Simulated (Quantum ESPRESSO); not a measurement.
# AgI (Fm-3m): phonons by linear response, part 2 of 3

How does AgI (Fm-3m) vibrate, and is this structure a minimum?

Quantum ESPRESSO 7.5; DFT LDA, scalar-relativistic, plane waves, PseudoDojo norm-conserving pseudopotentials.

So far. Step 2 (A probe with smearing): A gap of 0.51 eV opens on this mesh, so the crystal is taken as an insulator; the start stands at -5.1 GPa. Step 4 (Ground state): The cell stands at -0.013 GPa, close enough for phonons. The relaxed cell has a = 5.905 Å (conventional setting).

## (5) Linear response on the mesh

Linear response treats each wavevector in the unit cell, with no supercell; the 2×2×2 mesh fixes the range of the force constants to be had.

Input file ph.in:

```
phonons
&INPUTPH
  prefix = 'x'
  outdir = './tmp'
  fildyn = 'x.dyn'
  tr2_ph = 1.0d-18
  epsil  = .true.
  ldisp  = .true.
  nq1    = 2
  nq2    = 2
  nq3    = 2
/
```

Launch:

```bash
$ OMP_NUM_THREADS=1 mpirun -n 4 ph.x -nk 4 -in ph.in > ph.out
```

Numbers of over 12 decimals in the logs are rounded to 6 here.

The program printed:

```text
[banners, grids, parts of the stress and lines that vanish by symmetry left out]
[banner, memory and clock lines left out]
Program PHONON v.7.5

     ./tmp/x.save/

     IMPORTANT: XC functional enforced from input :
     Exchange-correlation= PW
                           (   1   4   0   0   0   0   0)
     Any further DFT definition will be discarded
     Please, verify this is what you really want

     G-vector sticks info

     Reading collected, re-writing distributed wavefunctions in ./tmp/

     Dynamical matrices for ( 2, 2, 2)  uniform grid of q-points
     (   3 q-points):
       N         xq(1)         xq(2)         xq(3)
       1   0.000000000   0.000000000   0.000000000
       2   0.500000000  -0.500000000   0.500000000
       3   0.000000000  -1.000000000   0.000000000

     Number and degeneracy of irreps per q-point
       N         xq(1)         xq(2)         xq(3)   N irreps
       1   0.000000000   0.000000000   0.000000000       2
        3   3
       2   0.500000000  -0.500000000   0.500000000       4
        1   2   1   2
       3   0.000000000  -1.000000000   0.000000000       4
        1   1   2   2

     Calculation of q =    0.0000000   0.0000000   0.0000000

     phonons

     bravais-lattice index     =            2
     lattice parameter (alat)  =      11.1593  a.u.
     unit-cell volume          =     347.4168 (a.u.)^3
     number of atoms/cell      =            2
     number of atomic types    =            2
     kinetic-energy cut-off    =      86.0000  Ry
     charge density cut-off    =     344.0000  Ry
     convergence threshold     =      1.0E-18
     beta                      =       0.7000
     number of iterations used =            4
     Exchange-correlation= PW
                           (   1   4   0   0   0   0   0)

     celldm(1)=   11.15930  celldm(2)=    0.00000  celldm(3)=    0.00000
     celldm(4)=    0.00000  celldm(5)=    0.00000  celldm(6)=    0.00000

     crystal axes: (cart. coord. in units of alat)
               a(1) = ( -0.5000  0.0000  0.5000 )
               a(2) = (  0.0000  0.5000  0.5000 )
               a(3) = ( -0.5000  0.5000  0.0000 )

     reciprocal axes: (cart. coord. in units 2 pi/alat)
               b(1) = ( -1.0000 -1.0000  1.0000 )
               b(2) = (  1.0000  1.0000  1.0000 )
               b(3) = ( -1.0000  1.0000 -1.0000 )

     Atoms inside the unit cell:

     Cartesian axes

     site n.  atom      mass           positions (alat units)
        1  Ag    107.8682   tau(    1) = (    0.00000    0.00000    0.00000  )
        2  I     126.9045   tau(    2) = (   -0.50000    0.50000    0.50000  )

     Computing dynamical matrix for
                    q = (   0.0000000   0.0000000   0.0000000 )

     49 Sym.Ops. (with q -> -q+G )

     G cutoff = 1085.1070  (  37461 G-vectors)     FFT grid: ( 48, 48, 48)
     number of k points=    29

     PseudoPot. # 1 for Ag read from file:
     ./pseudo/Ag.upf
     Pseudo is Norm-conserving + core correction, Zval = 19.0

     PseudoPot. # 2 for I  read from file:
     ./pseudo/I.upf
     Pseudo is Norm-conserving + core correction, Zval =  7.0

     Mode symmetry, O_h (m-3m)  point group:

     Electric field:
     Dielectric constant
     Born effective charges in two ways

     Atomic displacements:
     There are    2 irreducible representations

     Representation     1      3 modes -  To be done

     Representation     2      3 modes -  To be done

     Alpha used in Ewald sum =   2.8000

     Electric Fields Calculation

      thresh= 1.000E-02 alpha_mix =  0.700 |ddv_scf|^2 =  5.893E-08

      [... iterations left out ...]
      thresh= 1.166E-10 alpha_mix =  0.700 |ddv_scf|^2 =  6.799E-20

     End of electric fields calculation

          Dielectric constant in cartesian axis

          (       8.910910367       0.000000000       0.000000000 )
          (       0.000000000       8.910910367      -0.000000000 )
          (      -0.000000000      -0.000000000       8.910910367 )

          Effective charges (d Force / dE) in cartesian axis without acoustic sum rule applied (asr)

           atom    1  Ag    Mean Z*:        1.67063
      Ex  (        1.67063       -0.00000       -0.00000 )
      Ey  (       -0.00000        1.67063        0.00000 )
      Ez  (       -0.00000        0.00000        1.67063 )
           atom    2  I     Mean Z*:       -1.70280
      Ex  (       -1.70280        0.00000        0.00000 )
      Ey  (        0.00000       -1.70280        0.00000 )
      Ez  (       -0.00000        0.00000       -1.70280 )

          Effective charges Sum: Mean:       -0.03217
             -0.03217       -0.00000       -0.00000
             -0.00000       -0.03217        0.00000
             -0.00000        0.00000       -0.03217

          Effective charges (d Force / dE) in cartesian axis with asr applied:
           atom    1  Ag    Mean Z*:        1.68672
      E*x (        1.68672       -0.00000       -0.00000 )
      E*y (       -0.00000        1.68672        0.00000 )
      E*z (       -0.00000        0.00000        1.68672 )
           atom    2  I     Mean Z*:       -1.68672
      E*x (       -1.68672        0.00000        0.00000 )
      E*y (        0.00000       -1.68672       -0.00000 )
      E*z (        0.00000       -0.00000       -1.68672 )

     Representation #   1 modes #   1   2   3

     Self-consistent Calculation

      thresh= 1.000E-02 alpha_mix =  0.700 |ddv_scf|^2 =  4.600E-08

      [... iterations left out ...]
      thresh= 1.196E-10 alpha_mix =  0.700 |ddv_scf|^2 =  1.108E-20

     End of self-consistent calculation

     Convergence has been achieved

     Representation #   2 modes #   4   5   6

     Self-consistent Calculation

      thresh= 1.000E-02 alpha_mix =  0.700 |ddv_scf|^2 =  4.896E-06

      [... iterations left out ...]
      thresh= 3.782E-10 alpha_mix =  0.700 |ddv_scf|^2 =  9.625E-19

     End of self-consistent calculation

     Convergence has been achieved

     Number of q in the star =    1
     List of q in the star:
          1   0.000000000   0.000000000   0.000000000

          Dielectric constant in cartesian axis

          (       8.910910367       0.000000000       0.000000000 )
          (       0.000000000       8.910910367      -0.000000000 )
          (      -0.000000000      -0.000000000       8.910910367 )

          Effective charges (d Force / dE) in cartesian axis without acoustic sum rule applied (asr)

           atom    1  Ag    Mean Z*:        1.67063
      Ex  (        1.67063       -0.00000       -0.00000 )
      Ey  (       -0.00000        1.67063        0.00000 )
      Ez  (       -0.00000        0.00000        1.67063 )
           atom    2  I     Mean Z*:       -1.70280
      Ex  (       -1.70280        0.00000        0.00000 )
      Ey  (        0.00000       -1.70280        0.00000 )
      Ez  (       -0.00000        0.00000       -1.70280 )

          Effective charges Sum: Mean:       -0.03217
             -0.03217       -0.00000       -0.00000
             -0.00000       -0.03217        0.00000
             -0.00000        0.00000       -0.03217

          Effective charges (d Force / dE) in cartesian axis with asr applied:
           atom    1  Ag    Mean Z*:        1.68672
      E*x (        1.68672       -0.00000       -0.00000 )
      E*y (       -0.00000        1.68672        0.00000 )
      E*z (       -0.00000        0.00000        1.68672 )
           atom    2  I     Mean Z*:       -1.68672
      E*x (       -1.68672        0.00000        0.00000 )
      E*y (        0.00000       -1.68672       -0.00000 )
      E*z (        0.00000       -0.00000       -1.68672 )

          Effective charges (d P / du) in cartesian axis

           atom      1Ag
      Px  (        1.67064       -0.00000       -0.00000 )
      Py  (       -0.00000        1.67064        0.00000 )
      Pz  (       -0.00000        0.00000        1.67064 )
           atom      2I
      Px  (       -1.70280       -0.00000       -0.00000 )
      Py  (       -0.00000       -1.70280       -0.00000 )
      Pz  (        0.00000        0.00000       -1.70280 )

     Diagonalizing the dynamical matrix

     q = (    0.000000000   0.000000000   0.000000000 )

 **************************************************************************
     freq (    1) =       0.041207 [THz] =       1.374526 [cm-1]
     freq (    2) =       0.041207 [THz] =       1.374526 [cm-1]
     freq (    3) =       0.041207 [THz] =       1.374526 [cm-1]
     freq (    4) =       2.255465 [THz] =      75.234209 [cm-1]
     freq (    5) =       2.255465 [THz] =      75.234209 [cm-1]
     freq (    6) =       2.255465 [THz] =      75.234209 [cm-1]
 **************************************************************************

     Mode symmetry, O_h (m-3m)  point group:

     freq (   1-   3) =          1.4  [cm-1]   --> T_1u G_15  G_4- I
     freq (   4-   6) =         75.2  [cm-1]   --> T_1u G_15  G_4- I

     Calculation of q =    0.5000000  -0.5000000   0.5000000
     [... set-up and bands at k+q left out ...]

     Mode symmetry, D_3d (-3m)  point group:

     Atomic displacements:
     There are    4 irreducible representations

     Representation     1      1 modes -  To be done

     Representation     2      2 modes -  To be done

     Representation     3      1 modes -  To be done

     Representation     4      2 modes -  To be done

     Message from routine init_vloc:
     Interpolation table for Vloc re-allocated

     Alpha used in Ewald sum =   2.8000

     Representation #   1 mode #   1

     Self-consistent Calculation

      thresh= 1.000E-02 alpha_mix =  0.700 |ddv_scf|^2 =  3.772E-05

      [... iterations left out ...]
      thresh= 4.914E-10 alpha_mix =  0.700 |ddv_scf|^2 =  1.311E-19

     End of self-consistent calculation

     Convergence has been achieved

     Representation #   2 modes #   2   3

     Self-consistent Calculation

[...]
[... iterations left out ...]
[...]
End of self-consistent calculation

     Convergence has been achieved

     Representation #   3 mode #   4

     Self-consistent Calculation

[...]
[... iterations left out ...]
[...]
End of self-consistent calculation

     Convergence has been achieved

     Representation #   4 modes #   5   6

     Self-consistent Calculation

[...]
[... iterations left out ...]
[...]
End of self-consistent calculation

     Convergence has been achieved

     Number of q in the star =    4
     List of q in the star:
          1   0.500000000  -0.500000000   0.500000000
          2   0.500000000   0.500000000  -0.500000000
          3  -0.500000000  -0.500000000  -0.500000000
          4   0.500000000  -0.500000000  -0.500000000

     Diagonalizing the dynamical matrix

     q = (    0.500000000  -0.500000000   0.500000000 )

 **************************************************************************
     freq (    1) =      -1.269676 [THz] =     -42.351824 [cm-1]
     freq (    2) =      -1.269676 [THz] =     -42.351824 [cm-1]
     freq (    3) =       2.048120 [THz] =      68.317942 [cm-1]
     freq (    4) =       2.048120 [THz] =      68.317942 [cm-1]
     freq (    5) =       2.838389 [THz] =      94.678474 [cm-1]
     freq (    6) =       3.489342 [THz] =     116.391929 [cm-1]
 **************************************************************************

     Mode symmetry, D_3d (-3m)  point group:

     freq (   1-   2) =        -42.4  [cm-1]   --> E_g  L_3
     freq (   3-   4) =         68.3  [cm-1]   --> E_u  L_3'
     freq (   5-   5) =         94.7  [cm-1]   --> A_2u L_2'
     freq (   6-   6) =        116.4  [cm-1]   --> A_1g L_1

     Calculation of q =    0.0000000  -1.0000000   0.0000000
     [... set-up and bands at k+q left out ...]

     Mode symmetry, D_4h(4/mmm) point group:

     Atomic displacements:
     There are    4 irreducible representations

     Representation     1      1 modes -  To be done

     Representation     2      1 modes -  To be done

     Representation     3      2 modes -  To be done

     Representation     4      2 modes -  To be done

     Alpha used in Ewald sum =   2.8000

     Representation #   1 mode #   1

     Self-consistent Calculation

[...]
[... iterations left out ...]
[...]
End of self-consistent calculation

     Convergence has been achieved

     Representation #   2 mode #   2

     Self-consistent Calculation

[...]
[... iterations left out ...]
[...]
End of self-consistent calculation

     Convergence has been achieved

     Representation #   3 modes #   3   4

     Self-consistent Calculation

      thresh= 1.000E-02 alpha_mix =  0.700 |ddv_scf|^2 =  3.963E-07

      [... iterations left out ...]
      thresh= 2.873E-10 alpha_mix =  0.700 |ddv_scf|^2 =  2.394E-19

     End of self-consistent calculation

     Convergence has been achieved

     Representation #   4 modes #   5   6

     Self-consistent Calculation

      thresh= 1.000E-02 alpha_mix =  0.700 |ddv_scf|^2 =  1.807E-05

      [... iterations left out ...]
      thresh= 1.035E-10 alpha_mix =  0.700 |ddv_scf|^2 =  4.532E-20

     End of self-consistent calculation

     Convergence has been achieved

     Number of q in the star =    3
     List of q in the star:
          1   0.000000000  -1.000000000   0.000000000
          2  -1.000000000   0.000000000   0.000000000
          3   0.000000000   0.000000000   1.000000000

     Diagonalizing the dynamical matrix

     q = (    0.000000000  -1.000000000   0.000000000 )

 **************************************************************************
     freq (    1) =       0.961607 [THz] =      32.075756 [cm-1]
     freq (    2) =       0.961607 [THz] =      32.075756 [cm-1]
     freq (    3) =       1.449154 [THz] =      48.338563 [cm-1]
     freq (    4) =       2.910435 [THz] =      97.081658 [cm-1]
     freq (    5) =       2.910435 [THz] =      97.081658 [cm-1]
     freq (    6) =       3.564545 [THz] =     118.900425 [cm-1]
 **************************************************************************

     Mode symmetry, D_4h(4/mmm) point group:

     freq (   1-   2) =         32.1  [cm-1]   --> E_u  X_5' M_5'
     freq (   3-   3) =         48.3  [cm-1]   --> A_2u X_4' M_4'
     freq (   4-   5) =         97.1  [cm-1]   --> E_u  X_5' M_5'
     freq (   6-   6) =        118.9  [cm-1]   --> A_2u X_4' M_4'
```

It took 17 min on 4 MPI ranks of Arm Neoverse V2, shared host; 67 min of CPU time.

This step gave:

* miss of the charge sum rule: 0.03217 e
* largest acoustic frequency at the zone centre before the sum rule: 1.37 cm⁻¹
* highest optical zone-centre mode (no LO-TO term): 75.23 cm⁻¹
* lowest optical zone-centre mode: 75.23 cm⁻¹
* mean high-frequency dielectric constant: 8.911
* largest Born charge in size (third of the trace): 1.703 e
* lowest mode on the q mesh (acoustic ones at the zone centre apart): -42.35 cm⁻¹

Frequencies (cm⁻¹) at each irreducible wavevector; negative means imaginary. Frequencies by wavevector:

| q (fractions) | star | mode 1 | mode 2 | mode 3 | mode 4 | mode 5 | mode 6 |
| --- | --- | --- | --- | --- | --- | --- | --- |
| 0 0 0 | 1 | 1.37 | 1.37 | 1.37 | 75.23 | 75.23 | 75.23 |
| 0 0 -0.5 | 4 | -42.35 | -42.35 | 68.32 | 68.32 | 94.68 | 116.4 |
| 0 -0.5 -0.5 | 3 | 32.08 | 32.08 | 48.34 | 97.08 | 97.08 | 118.9 |

Born charge (rows field, columns displacement), before the sum rule (e), principal values of the symmetric part by kind of site:

| atom | atoms with these values | low | middle | high | mean |
| --- | --- | --- | --- | --- | --- |
| Ag1 | 1 | 1.67 | 1.67 | 1.67 | 1.67 |
| I2 | 1 | -1.70 | -1.70 | -1.70 | -1.70 |

In full for Ag1:

```
1.67 0.00 0.00
0.00 1.67 0.00
0.00 0.00 1.67
```

High-frequency dielectric tensor:

```
8.91 0.00 0.00
0.00 8.91 0.00
0.00 0.00 8.91
```

The acoustic modes at Γ come out as far as 1.4 cm⁻¹ from zero, where they should vanish, a small numerical error; the Born charges miss their sum rule by 0.032 e, which is fair.

## (6) Fourier transform to real space

The dynamical matrices of the mesh are Fourier-transformed to force constants in real space, after the long-range dipole part is taken out.

Input file q2r.in:

```
&INPUT
  fildyn = 'x.dyn'
  zasr   = 'simple'
  flfrc  = 'x.fc'
/
```

Launch:

```bash
$ q2r.x < q2r.in > q2r.out
```

The program printed:

```text
[banners, grids, parts of the stress and lines that vanish by symmetry left out]
[banner, memory and clock lines left out]
Program Q2R v.7.5

  reading grid info from file x.dyn0

  reading force constants from file x.dyn1
 macroscopic fields = T
   8.91091   0.00000  -0.00000
   0.00000   8.91091  -0.00000
[...]
na=            1
[...]
na=            2
[...]
0.00000  -1.70280   0.00000
  -0.00000   0.00000  -1.70280
  alpha Ewald:    3.154381
  nqs=            1
 q=   0.00000000  0.00000000  0.00000000
  reading force constants from file x.dyn2
  alpha Ewald:    3.154381
  nqs=            4
 q=   0.50000000 -0.50000000  0.50000000
[...]
reading force constants from file x.dyn3
  alpha Ewald:    3.154381
  nqs=            3
[...]
q=  -1.00000000  0.00000000  0.00000000
 q=   0.00000000  0.00000000  1.00000000

      q-space grid ok, #points =    8

      fft-check success (sum of imaginary terms < 10^-12)
```

Wall time 0.45 s (1 thread).

## (7) Interpolated phonon bands

From the force constants any wavevector is cheap; points of the mesh come back as solved, but for the sum rule and, in polar crystals, the LO-TO term at Γ; the rest is interpolation.

Input file matdyn.in:

```
&INPUT
  asr              = 'simple'
  flfrc            = 'x.fc'
  flfrq            = 'x.freq'
  flvec            = 'x.modes'
  q_in_band_form   = .true.
  q_in_cryst_coord = .true.
/
8
  0.0000000   0.0000000   0.0000000  12  ! GAMMA
  0.0000000   0.5000000   0.5000000  12  ! X
 -0.0000000   0.6250000   0.3750000   1  ! U
 -0.3750000   0.3750000  -0.0000000  12  ! K
  0.0000000   0.0000000   0.0000000  12  ! GAMMA
 -0.0000000   0.5000000  -0.0000000  12  ! L
 -0.2500000   0.5000000   0.2500000  12  ! W
  0.0000000   0.5000000   0.5000000   1  ! X
```

Launch:

```bash
$ matdyn.x -in matdyn.in > matdyn.out
```

The program printed:

```text
[banner, memory and clock lines left out]
Program MATDYN v.7.5

 mass for atomic type   1 not given; uses mass from file x.fc
 mass for atomic type   2 not given; uses mass from file x.fc
```

Wall time 0.47 s (1 thread).

Read from the output:

```yaml
lowest_frequency_on_the_path: -42.35 cm⁻¹
```

Matdyn.x, sum rule simple. The phonon branches at the labelled points (cm⁻¹):

| point | branch 1 | branch 2 | branch 3 | branch 4 | branch 5 | branch 6 |
| --- | --- | --- | --- | --- | --- | --- |
| Γ | 0 | 0 | 0 | 75 | 75 | 104 |
| X | 32 | 32 | 48 | 97 | 97 | 119 |
| U | 25 | 45 | 61 | 83 | 100 | 110 |
| jump to K | 25 | 45 | 61 | 83 | 100 | 110 |
| Γ | 0 | 0 | 0 | 75 | 75 | 104 |
| L | -42 | -42 | 68 | 68 | 95 | 116 |
| W | 41 | 41 | 68 | 74 | 105 | 105 |
| X | 32 | 32 | 48 | 97 | 97 | 119 |

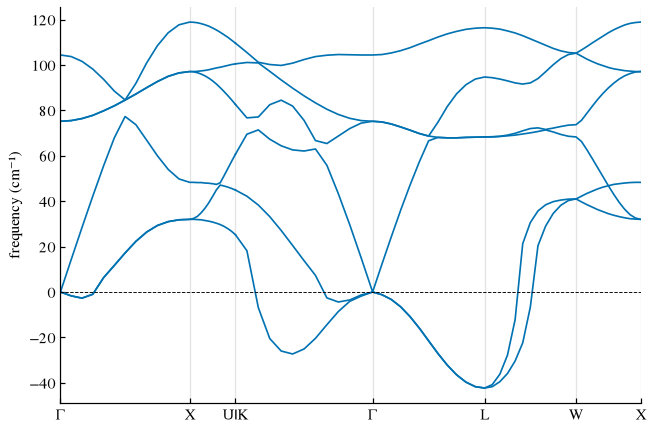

Phonon branches along the path.

The path dips to 42i cm⁻¹.

(Part 2 of 3 ends here.)

[Host names and launcher messages were left out of these logs when they were recorded.]

[Logs are printed without paths, hosts, clocks, repeated set-up lines and the standing remarks that a program may print on its own settings, such as how far it seeks lower states.]

[Hosts, paths, dates, database ids (printed as entryN), source tags and the programs' standing remarks are cut or masked in the printed files.]
